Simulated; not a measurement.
**Cs (charge −0.5): single-point calculation**

The run: single-point calculation of Cs (P6₃/mmc, 2 atoms in the cell, total charge −0.5). Method and program: DFT PBE, scalar-relativistic, plane waves, PAW, no spin polarisation.

The structure derives from a Materials Project entry. Figures and captions count atoms from 1; the log counts them from 0 in places.

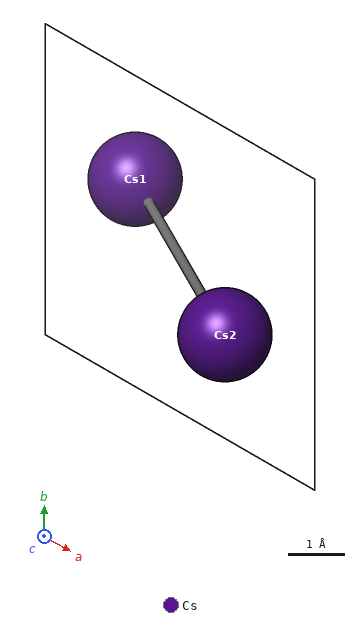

Fig. 1: The structure as given in the input (ball-and-stick view of the cell of the calculation, along the c axis; atoms are numbered from 1 in the order of the input).

**Input file**
```yaml
crystal:
  lattice:
    - [5.5663060538, 0.0, 0.0]
    - [-2.7831530269, 4.8205624479, 0.0]
    - [0.0, 0.0, 9.25847896]
  atoms:
    - { symbol: Cs, position: [0.33333333, 0.66666667, 0.25] }
    - { symbol: Cs, position: [0.66666667, 0.33333333, 0.75] }
total_charge: -0.5
basis:
  ecutwfc: 420
  fft_grid_basis: typed
kpoints:
  mp_grid: { grid: [9, 9, 4] }
hamiltonian:
  xc: pbe
scf:
  occupations: { method: gaussian, width: 0.05 }
output:
  forces: true
  stress: true
  eigenvalues: true
  bader: true
  write_density: true
  volumetric_format: npy
```

Run on 1 thread of Arm Neoverse V2, 24 GiB of memory available, shared host.

Launched with:
```bash
dft run input.yaml --threads 1 --pin off --max-ram 2560MiB --backend cpu --events-out ev --progress --plain --runs-dir out
```

**What the program printed**
```
Engine: dft, aarch64-unknown-linux-gnu
Pseudopotentials: kind: paw
Pseudopotential: Cs, paw, valence charge 9, recommended cutoff 420 eV (normal), Cs.paw
Functional definition: PBE
  parameter kappa = 0.804
  parameter beta = 0.06672455060314922
  exchange = pbe_x(kappa = kappa, mu = beta*pi^2/3)
  correlation = pbe_c(beta = beta)
Crystal: 2 atoms, lattice volume = 248.430 Å³
Basis set: ecut = 420 eV, 4831 PW (Γ), exchange–correlation on 80×80×128 points (8 copies of the dense FFT grid, shifted against one another)
Bands: 14, of which v1, the nominal top of the filled ones, is band 9 counted from 1 (8 counted from 0)
Symmetry: 24 space group operations
Space group: P63/mmc (ITA 194), of the structure as read, at distance tolerance 6.3e-5 Å
k-points: 36 of 324
Non-local potential: Cs, projectors of the file, l = 0: 3, l = 1: 2, l = 2: 2, l = 3: 2
PAW form: soft (Blöchl's): semilocal exchange-correlation on the pseudo side does not see the compensation charge
PAW one-centre angular grid: Cs, 194 points (default); XC on 64 Gauss nodes
Initial density: superposition of atomic densities (neutral atoms scaled as one to the charged cell's electrons: chi_scale 0, normalization atom), corrected by the library's trained network
Initial wavefunctions: pseudopotential atomic-orbital guess
Functional: x = pbe(κ = 0.804, μ = 0.2195149727645171), c = pbe(β = 0.06672455060314922)
SCF iter   1: F=—  HF=-11340.892280 eV  |F-HF|=—  |Δ(HF+E_count)|=         —  Δρ=9.78e-3  dr2=6.34e-1  ethr=1.77e-3  ⟨swp⟩=7.0  Hψ=3347  notcnv=0
preconditioner: auto → Kerker (q_TF=auto, 1.770 Å⁻¹)  [metal: Δε(μ)=0.019 eV  Ē_g=1.794 eV  σ=0.050 eV  W_gap=0.21  n_scr=22 (ndim 8)  ℏωp=3.7 eV  f_vac=0.000  D(μ)=3.84/eV (n_scr^D=22)]
SCF iter   2: F=—  HF=-11340.694263 eV  |F-HF|=—  |Δ(HF+E_count)|=   1.98e-1  Δρ=5.40e-3  dr2=2.54e-1  ethr=1.77e-3  ⟨swp⟩=2.4  Hψ=1101  notcnv=0  defer=4
SCF iter   3: F=—  HF=-11340.573009 eV  |F-HF|=—  |Δ(HF+E_count)|=   1.21e-1  Δρ=1.65e-3  dr2=1.81e-2  ethr=1.37e-3  ⟨swp⟩=3.2  Hψ=1016  notcnv=0  defer=11
SCF iter   4: F=—  HF=-11340.571522 eV  |F-HF|=—  |Δ(HF+E_count)|=   1.49e-3  Δρ=3.69e-4  dr2=6.03e-4  ethr=9.76e-5  ⟨swp⟩=2.6  Hψ=973  notcnv=0  defer=13
SCF iter   5: F=—  HF=-11340.572093 eV  |F-HF|=—  |Δ(HF+E_count)|=   5.71e-4  Δρ=8.55e-5  dr2=4.47e-5  ethr=3.26e-6  ⟨swp⟩=2.9  Hψ=790  notcnv=0  defer=13
SCF iter   6: F=—  HF=-11340.572182 eV  |F-HF|=—  |Δ(HF+E_count)|=   8.99e-5  Δρ=2.84e-5  dr2=5.84e-6  ethr=2.42e-7  ⟨swp⟩=2.5  Hψ=717  notcnv=0  defer=13
SCF iter   7: F=—  HF=-11340.572187 eV  |F-HF|=—  |Δ(HF+E_count)|=   4.50e-6  Δρ=8.56e-6  dr2=5.48e-7  ethr=3.16e-8  ⟨swp⟩=2.1  Hψ=584  notcnv=0  defer=13
SCF iter   8: F=-11340.572187 eV  HF=-11340.572187 eV  |F-HF|=3.37e-8  |Δ(HF+E_count)|=   3.45e-7  Δρ=2.45e-6  dr2=4.20e-8  ethr=5.41e-10  ⟨swp⟩=8.4  Hψ=2794  notcnv=0
SCF 1 converged in 8 iterations: F = -11340.572187 eV  dr2 = 4.20e-8
  greatest PAW one-centre occupation: 0.931 electrons in one spin orbital (limit 2), on the Cs atom at site 1 (counted from 0), in its partial waves of l = 0
SCF converged after 8 iterations
Free energy (F): -11340.572187 eV
Harris-Foulkes:  -11340.572187 eV  (|F-HF|=3.37e-8)
Internal energy: -11340.567393 eV  (E = F + TS)
E sigma→0 (E₀):  -11340.569790 eV
Entropy (-TS):   -0.004795 eV (-2.397 meV/atom)
Fermi energy:    1.869107 eV
--- Per-component energies (eV) ---
  E_band       = -191.417462
  E_kinetic    = 283.365214
  E_local      = -813.973776  (includes V_loc(G=0)·N_el)
  E_nonlocal   = 60.659002
  E_hartree    = 286.119895
  E_xc         = -347.992748
  E_vxc        = -251.970370  (∫ρ·V_xc dr)
  E_paw        = -10133.620817  (= ΣΔE_a)
  E_vpaw       = -41.736546  (= ΣTr[D̂ρ^β])
  E_aug_tail   = -0.000003  (compensation charges beyond the density's cutoff)
  E_ewald      = -675.124158
  E_smearing   = -0.004795  (= −TS)
  E_closure    = -0.000000  (closes the sum)
  E_deformation_potential = -2.503800  (in the stress; not in F)
  Σ components = -11340.572187   (vs F -11340.572187, Δ=0.00e0)
--- Forces (eV/Å), atoms counted from 1 ---
  atom   1  Cs     0.00000000    -0.00000000     0.00000000
  atom   2  Cs     0.00000000     0.00000000     0.00000000
  max |Σ_I F_I| component: 6.94e-18 eV/Å
--- Stress (GPa, compression-positive) ---
       -0.418292      -0.000000       0.000000
       -0.000000      -0.418292       0.000000
        0.000000       0.000000      -0.467390
  P = ⅓ Tr σ = -0.4347 GPa (-4.347 kbar)
--- Band table (eV; the first three rows and the last of 36) ---
  k-point 0: bands = ["-22.0623", "-22.0585", "-8.9200", "-8.8306", "-8.8306", "-8.8188", "-8.8173", "-8.8173", "0.0957", "1.6658", "2.3387", "4.0627", "4.1151", "4.1151"]
  k-point 1: bands = ["-22.0618", "-22.0590", "-8.9055", "-8.8340", "-8.8286", "-8.8286", "-8.8193", "-8.8193", "0.2421", "1.2342", "2.7276", "3.8167", "4.0910", "4.0910"]
  k-point 2: bands = ["-22.0604", "-22.0604", "-8.8701", "-8.8701", "-8.8240", "-8.8240", "-8.8240", "-8.8240", "0.6532", "0.6532", "3.2891", "3.2891", "4.1336", "4.1336"]
  k-point 35: bands = ["-22.0570", "-22.0570", "-8.9016", "-8.9016", "-8.8838", "-8.8838", "-8.8387", "-8.8387", "2.5007", "2.5007", "2.5930", "2.5930", "2.7361", "2.7361"]
--- Bader charges: 2 sites ---
  site symbol  charge [e]  shift [e]
     0     Cs     -0.2500     0.0000
     1     Cs     -0.2500     0.0000
  estimated error of the sums over rays = 1.9e-5 e
```

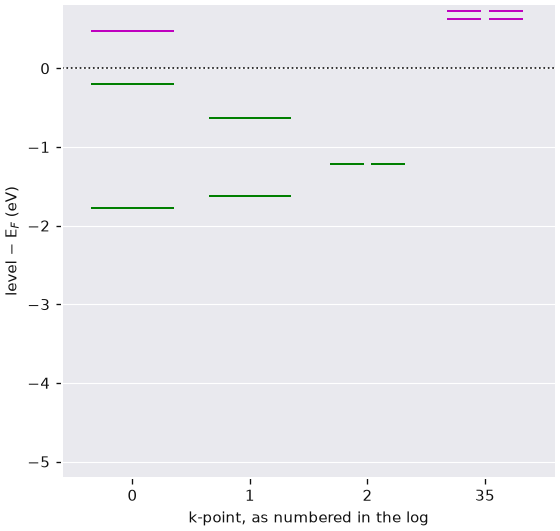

Fig. 2: Kohn–Sham levels near the Fermi level (dotted) at the few k-points that the log prints; levels within 0.02 eV of each other stand side by side. The system is metallic on the full mesh.

**Results in brief**

| quantity | value |
| --- | --- |
| outcome | converged |
| space group (tolerance 0.01 Å) | P6₃/mmc (194) |
| electrons treated | 18.500 |
| free energy | −11340.5722 eV |
| Fermi energy | 1.869 eV |
| gap on the k-point mesh | none (metallic) |
| pressure | −0.43 GPa |
| largest force (length of the vector) | under 0.001 eV/Å |
| wall time | 11 s |
| peak memory | 0.46 GiB |
